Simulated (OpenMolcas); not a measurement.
# Run report: Cr⁴⁺, multiconfigurational calculation

- system: Cr⁴⁺, among 6 point charges of −1.5 e at 2.32 Å, trigonal antiprism (D3d), axial distortion 1.19, whose field is part of the energies.
- method: state-averaged CASSCF, active space 2 electrons in the shell 3d, basis ANO-RCC-VTZP, DKH2 scalar Hamiltonian, spin-orbit coupling by RASSI with atomic mean-field integrals (OpenMolcas)

**Input file**
```
&GATEWAY
Coord
1

Cr 0.0 0.0 0.0
Basis=ANO-RCC-VTZP
Group=XYZ
NoMove
AngMom=0.0 0.0 0.0
AMFI
XField
3 Angstrom 0
0.000000 2.104945 0.975504 -1.500000
1.822936 -1.052472 0.975504 -1.500000
1.822936 1.052472 -0.975504 -1.500000
&SEWARD
&RASSCF
FileOrb=start.orb
Symmetry=1
Spin=3
nActEl=2 0 0
Inactive=3 6
Ras2=5 0
CIRoot=10 10 1
SDav=10
CIMx=300
Iter=120 100
PrWF=0.3
OrbListing=Nothing
MaxOrb=0
>>> COPY $Project.JobIph JOB001
&RASSCF
FileOrb=start.orb
Symmetry=1
Spin=1
nActEl=2 0 0
Inactive=3 6
Ras2=5 0
CIRoot=15 15 1
SDav=15
CIMx=300
Iter=120 100
PrWF=0.3
OrbListing=Nothing
MaxOrb=0
>>> COPY $Project.JobIph JOB002
&RASSI
NrOfJobIphs=2 10 15
1 2 3 4 5 6 7 8 9 10
1 2 3 4 5 6 7 8 9 10 11 12 13 14 15
IphNames
JOB001
JOB002
EJob
SpinOrbit
DIPRint=1.0
SOCoupling=1000.0
Subsets=2
Property=9
'ANGMOM' 1 'ANGMOM' 2 'ANGMOM' 3 'MLTPL  1' 1 'MLTPL  1' 2 'MLTPL  1' 3
'AMFI' 1 'AMFI' 2 'AMFI' 3
SOProperty=3
'ANGMOM' 1 'ANGMOM' 2 'ANGMOM' 3
```

The file start.orb holds starting orbitals from an earlier step. A driver script formed the levels outside the program, from RASSI's spin-orbit matrix and the active-space energies, averaged over the components of each term or state.

Run as:
```bash
OMP_NUM_THREADS=1 MOLCAS_MEM=1689 MOLCAS_PROJECT=a pymolcas a.inp > a.log  # once for each step of the input, in one work folder
```

**Log (extracts)**
```
--- SEWARD ---
Basis set label: CR.ANO-RCC...6S5P3D2F1G.

      Electronic valence basis set:
      ------------------
      Associated Effective Charge  24.000000 au
      Associated Actual Charge     24.000000 au
      Nuclear Model: Point charge

      Shell  nPrim  nBasis  Cartesian Spherical Contaminant
         s      21       6        X
         p      15       5        X
         d      10       3                 X
         f       6       2                 X
         g       4       1                 X
                  Relativistic Douglas-Kroll-Hess integrals:
                    - DKH order of Hamiltonian: 2
                    - DKH order of Properties : 0
                  Atomic mean-field integrals
--- RASSCF ---
Wave function specifications:
      -----------------------------

      Number of closed shell electrons          18
      Number of electrons in active shells       2
      Max number of holes in RAS1 space          0
      Max nr of electrons in RAS3 space          0
      Number of inactive orbitals                9
      Number of active orbitals                  5
      Number of secondary orbitals              45
      Spin quantum number                      1.0
      State symmetry                             1
Orbital specifications:
      -----------------------

      Symmetry species                           1   2
                                                ag  au
      Frozen orbitals                            0   0
      Inactive orbitals                          3   6
      Active orbitals                            5   0
      RAS1 orbitals                              0   0
      RAS2 orbitals                              5   0
      RAS3 orbitals                              0   0
      Secondary orbitals                        22  23
      Deleted orbitals                           0   0
      Number of basis functions                 30  29
      Number of CSFs                            10
      Number of root(s) required                10
      Iter CI   SX   CI       RASSCF       Energy    max ROT     max BLB   max BLB  Level Ln srch  Step   QN
          iter iter root      energy       change     param      element    value   shift minimum  type update
 Nr of preliminary CI iterations:   1
      Total energies have been shifted. Add                -1000.00 au
        1   1   10    0   -53.73132732    0.00E+00  -2.92E-01*   4  10 2 -5.99E-01*  0.00   0.00    SX    NO
        2   1   11    0   -54.17468247   -4.43E-01* -2.32E-02    6  12 2  1.79E-01*  0.00   0.00    SX    NO
        3   1   10    0   -54.18976533   -1.51E-02* -1.92E-02    4  10 2 -4.09E-02*  0.00   0.00    SX    NO
        4   1   10    0   -54.19116590   -1.40E-03* -9.73E-03    6  12 2  1.68E-02*  0.00   0.00    SX    NO
        5   1   10    0   -54.19135273   -1.87E-04* -3.66E-03    4  10 2 -6.07E-03*  0.00   0.70    QN   YES
        6   1    8    0   -54.19139586   -4.31E-05*  8.54E-04    4  10 2 -2.79E-04*  0.00   1.00    QN   YES
        7   1    8    0   -54.19139600   -1.45E-07* -3.57E-04    6   9 1  1.39E-04*  0.00   0.64    QN   YES
        8   1    7    0   -54.19139607   -6.91E-08*  3.80E-05    6  12 2  1.44E-05   0.00   0.97    QN   YES
        9   1    6    0   -54.19139607   -6.47E-10   1.50E-05    6  12 2 -6.73E-06   0.00   0.67    QN   YES
      Convergence after  9 iterations
       10   1    6    0   -54.19139607   -2.15E-10   1.50E-05    6  11 1 -4.60E-07   0.00   0.67    QN   YES
      Natural orbitals and occupation numbers for root  1
      sym 1:   0.042211   0.957789  -0.000000   0.957789   0.042211
      Natural orbitals and occupation numbers for root  2
      sym 1:   0.183542  -0.000000   0.816458   0.816458   0.183542
      Natural orbitals and occupation numbers for root  3
      sym 1:   0.183542  -0.000000   0.816458   0.183542   0.816458
::    RASSCF root number  1 Total energy:  -1054.22241724
::    RASSCF root number  2 Total energy:  -1054.22143163
::    RASSCF root number  3 Total energy:  -1054.22143163
::    RASSCF root number  4 Total energy:  -1054.21750296
::    RASSCF root number  5 Total energy:  -1054.21750295
::    RASSCF root number  6 Total energy:  -1054.21271415
::    RASSCF root number  7 Total energy:  -1054.21076431
::    RASSCF root number  8 Total energy:  -1054.13608975
::    RASSCF root number  9 Total energy:  -1054.13608973
::    RASSCF root number 10 Total energy:  -1054.11801639
--- RASSCF ---
Wave function specifications:
      -----------------------------

      Number of closed shell electrons          18
      Number of electrons in active shells       2
      Max number of holes in RAS1 space          0
      Max nr of electrons in RAS3 space          0
      Number of inactive orbitals                9
      Number of active orbitals                  5
      Number of secondary orbitals              45
      Spin quantum number                      0.0
      State symmetry                             1
Orbital specifications:
      -----------------------

      Symmetry species                           1   2
                                                ag  au
      Frozen orbitals                            0   0
      Inactive orbitals                          3   6
      Active orbitals                            5   0
      RAS1 orbitals                              0   0
      RAS2 orbitals                              5   0
      RAS3 orbitals                              0   0
      Secondary orbitals                        22  23
      Deleted orbitals                           0   0
      Number of basis functions                 30  29
      Number of CSFs                            15
      Number of root(s) required                15
      Iter CI   SX   CI       RASSCF       Energy    max ROT     max BLB   max BLB  Level Ln srch  Step   QN
          iter iter root      energy       change     param      element    value   shift minimum  type update
 Nr of preliminary CI iterations:   1
      Total energies have been shifted. Add                -1000.00 au
        1   1   10    0   -54.10712267    0.00E+00  -1.37E-02    5  13 1 -7.02E-03*  0.00   0.00    SX    NO
        2   1   10    0   -54.10760754   -4.85E-04* -4.68E-03    5  11 2 -7.88E-03*  0.00   0.00    SX    NO
        3   1    9    0   -54.10765434   -4.68E-05*  2.38E-03    6  10 2  2.48E-03*  0.00   0.00    SX    NO
        4   1    9    0   -54.10766234   -8.01E-06* -1.17E-03    5  11 2 -1.17E-03*  0.00   0.00    SX    NO
        5   1    9    0   -54.10766391   -1.57E-06* -4.98E-04    5  11 2  4.92E-04*  0.00   0.68    QN   YES
        6   1    7    0   -54.10766436   -4.51E-07* -6.40E-05    6   9 1  1.84E-05   0.00   0.99    QN   YES
        7   1    7    0   -54.10766437   -1.56E-09  -1.95E-05    6  10 2 -1.40E-05   0.00   0.63    QN   YES
      Convergence after  7 iterations
        8   1    7    0   -54.10766437   -7.84E-10  -1.95E-05    6  11 1  2.95E-07   0.00   0.63    QN   YES
      Natural orbitals and occupation numbers for root  1
      sym 1:   0.417582   0.000000   0.417727   0.582304   0.582387
      Natural orbitals and occupation numbers for root  2
      sym 1:   0.000782   0.458428   0.599319   0.556173   0.385298
      Natural orbitals and occupation numbers for root  3
      sym 1:   0.398977   0.047538   0.047538   0.398977   1.106971
::    RASSCF root number  1 Total energy:  -1054.14898336
::    RASSCF root number  2 Total energy:  -1054.14898336
::    RASSCF root number  3 Total energy:  -1054.14618113
::    RASSCF root number  4 Total energy:  -1054.14494319
::    RASSCF root number  5 Total energy:  -1054.14494318
::    RASSCF root number  6 Total energy:  -1054.11586011
::    RASSCF root number  7 Total energy:  -1054.11440855
::    RASSCF root number  8 Total energy:  -1054.11440853
::    RASSCF root number  9 Total energy:  -1054.10947754
::    RASSCF root number 10 Total energy:  -1054.10947754
::    RASSCF root number 11 Total energy:  -1054.10052072
::    RASSCF root number 12 Total energy:  -1054.10050686
::    RASSCF root number 13 Total energy:  -1054.08812102
::    RASSCF root number 14 Total energy:  -1054.08812102
::    RASSCF root number 15 Total energy:  -1053.94002939
--- RASSI ---
SPIN-FREE ENERGIES:
  (Shifted by EMIN (a.u.) =      -1054.2224172395)

 SF State       Relative EMIN(au)   Rel lowest level(eV)    D:o, cm**(-1)      L_eff

     1             0.0000000000        0.0000000000              0.0000         3.0
     2             0.0009856113        0.0268198486            216.3167         3.0
     3             0.0009856128        0.0268198910            216.3170         3.0
     4             0.0049142826        0.1337244414           1078.5604         3.0
     5             0.0049142867        0.1337245541           1078.5613         3.0
     6             0.0097030866        0.2640344375           2129.5814         3.0
     7             0.0116529275        0.3170923107           2557.5220         3.0
    11             0.0734338787        1.9982376375          16116.8735         2.0
    12             0.0734338802        1.9982376769          16116.8738         2.0
    13             0.0762361073        2.0744901630          16731.8916         2.2
    14             0.0774740516        2.1081763427          17003.5889         2.2
    15             0.0774740550        2.1081764352          17003.5897         2.2
     8             0.0863274902        2.3490906784          18946.6941         1.0
     9             0.0863275083        2.3490911721          18946.6981         1.0
    10             0.1044008470        2.8408917723          22913.3374         1.0
    16             0.1065571249        2.8995670831          23386.5857         3.9
    17             0.1080086943        2.9390662978          23705.1684         3.9
    18             0.1080087141        2.9390668370          23705.1727         3.9
    19             0.1129396972        3.0732457225          24787.3984         4.0
    20             0.1129396988        3.0732457662          24787.3988         4.0
    21             0.1218965220        3.3169733434          26753.1942         4.0
    22             0.1219103810        3.3173504640          26756.2359         4.0
    23             0.1342962180        3.6543862597          29474.6129         4.0
    24             0.1342962180        3.6543862597          29474.6129         4.0
    25             0.2823878488        7.6841648256          61976.9690         0.0
     Dipole printing threshold changed to   1.00000000E+00
Eigenvalues of complex Hamiltonian:
   -----------------------------------
  (Shifted by EMIN (a.u.) =      -1054.2224172395)

 SO State       Relative EMIN(au)   Rel lowest level(eV)    D:o, cm**(-1)     J-value

     1            -0.0021574986        0.0000000000              0.0000         2.0
     2            -0.0015679948        0.0160412153            129.3811         2.0
     3            -0.0015679929        0.0160412675            129.3815         2.0
     4             0.0003177168        0.0673540428            543.2470         2.4
     5             0.0003177168        0.0673540417            543.2470         2.4
     6             0.0005884120        0.0747200339            602.6577         2.9
     7             0.0015484127        0.1008429843            813.3535         3.0
     8             0.0015484134        0.1008430033            813.3537         3.0
     9             0.0026407914        0.1305681219           1053.1029         3.8
    10             0.0047450443        0.1878277604           1514.9331         3.2
    11             0.0047450467        0.1878278258           1514.9336         3.2
    12             0.0052817099        0.2024311742           1632.7175         3.0
    13             0.0052817112        0.2024312120           1632.7178         3.0
    14             0.0056722545        0.2130584364           1718.4322         2.2
    15             0.0056844288        0.2133897154           1721.1041         2.3
    16             0.0089018180        0.3009393356           2427.2394         2.3
    17             0.0089018187        0.3009393537           2427.2396         2.3
    18             0.0100705651        0.3327425646           2683.7498         2.2
    19             0.0120246087        0.3859147993           3112.6128         2.5
    20             0.0129785296        0.4118723104           3321.9742         1.8
    21             0.0129785296        0.4118723089           3321.9742         1.8
    22             0.0732213020        2.0511616569          16543.7345         1.1
    23             0.0732213034        2.0511616952          16543.7348         1.1
    24             0.0760784677        2.1289090980          17170.8099         2.2
    25             0.0772014228        2.1594662629          17417.2700         1.9
    26             0.0772014266        2.1594663662          17417.2709         1.9
    27             0.0855803310        2.3874679685          19256.2278         1.0
    28             0.0855917408        2.3877784454          19258.7320         0.9
    29             0.0865310314        2.4133378452          19464.8824         1.3
    30             0.0865310490        2.4133383252          19464.8863         1.3
    31             0.0873802468        2.4364461734          19651.2637         1.0
    32             0.0873802468        2.4364461721          19651.2637         1.0
    33             0.1043644187        2.8986090336          23378.8585         1.9
    34             0.1044555770        2.9010895783          23398.8655         1.4
    35             0.1044555772        2.9010895853          23398.8655         1.4
    36             0.1067603893        2.9638067152          23904.7133         3.7
    37             0.1080899409        2.9999856587          24196.5161         3.8
    38             0.1080899604        2.9999861885          24196.5204         3.8
    39             0.1129648471        3.1326386128          25266.4344         3.5
    40             0.1129648487        3.1326386564          25266.4347         3.5
    41             0.1219154419        3.3761967067          27230.8629         2.9
Weights of the five most important spin-orbit-free states for each spin-orbit state.

 SO State  Total energy (au)           Spin-free states, spin, and weights
 -------------------------------------------------------------------------------------------------------
    1        -0.002157       1 1.0  0.5575    2 1.0  0.2087    3 1.0  0.2087    4 1.0  0.0116    5 1.0  0.0116
    2        -0.001568       1 1.0  0.5346    2 1.0  0.3982    4 1.0  0.0293    5 1.0  0.0229    3 1.0  0.0081
    3        -0.001568       1 1.0  0.5346    3 1.0  0.3982    5 1.0  0.0293    4 1.0  0.0229    2 1.0  0.0081
    4         0.000318       2 1.0  0.3929    3 1.0  0.3926    4 1.0  0.1268    1 1.0  0.0554    5 1.0  0.0263
    5         0.000318       3 1.0  0.3929    2 1.0  0.3926    5 1.0  0.1268    1 1.0  0.0554    4 1.0  0.0263
    6         0.000588       3 1.0  0.4845    2 1.0  0.4845    4 1.0  0.0144    5 1.0  0.0144    6 1.0  0.0023
    7         0.001548       3 1.0  0.4402    1 1.0  0.3740    5 1.0  0.0999    4 1.0  0.0688    2 1.0  0.0168
    8         0.001548       2 1.0  0.4402    1 1.0  0.3740    4 1.0  0.0999    5 1.0  0.0688    3 1.0  0.0168
    9         0.002641       1 1.0  0.4399    2 1.0  0.2737    3 1.0  0.2737    4 1.0  0.0052    5 1.0  0.0052
   10         0.004745       4 1.0  0.5480    5 1.0  0.2386    2 1.0  0.1448    1 1.0  0.0235    6 1.0  0.0212
   11         0.004745       5 1.0  0.5480    4 1.0  0.2386    3 1.0  0.1448    1 1.0  0.0235    6 1.0  0.0212
   12         0.005282       4 1.0  0.5810    5 1.0  0.1431    2 1.0  0.1197    3 1.0  0.0773    6 1.0  0.0462
```

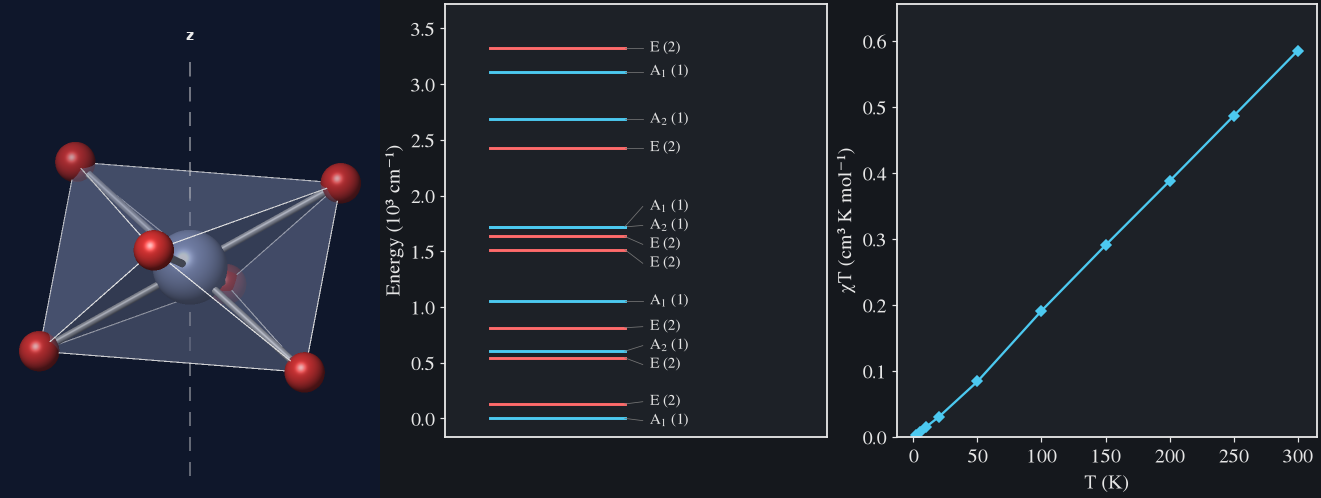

Fig. 1: Cr⁴⁺ (3d²) among 6 point charges of −1.5 e at 2.32 Å, arranged as: trigonal antiprism (D3d), axial distortion 1.19, with its levels and susceptibility. Labels give the representation in O, Td, D4 or D3 as the site allows (double group for half-integer spin) where it could be assigned and, in brackets, the degeneracy; spin-free states, where drawn, share the zero of the spin-orbit levels. Powder susceptibility by Van Vleck's formula. The ground level is A₁, non-degenerate, 100 % from states of spin multiplicity 3. The next level lies at 129 cm⁻¹ (E). χT is close to 0 cm³ K mol⁻¹ at 2 K and 0.585 at 300 K, an effective moment of 2.16 μB.

**Results in brief**

| quantity | value |
| --- | --- |
| outcome | converged |
| energy of the lowest spin-free term | −1054.22242 hartree |
| energy of the lowest spin-orbit level | −1054.22457 hartree |
| largest spread among components of a term | 0.0 cm⁻¹ |
| hardware | 1 CPU thread, shared host |
| wall time | 4.9 s |

**Remarks**

Without dynamic correlation the splittings between terms come out too large, often by 20 to 50 %. To bear in mind: point charges lack covalency, field too small at true ligand charges.
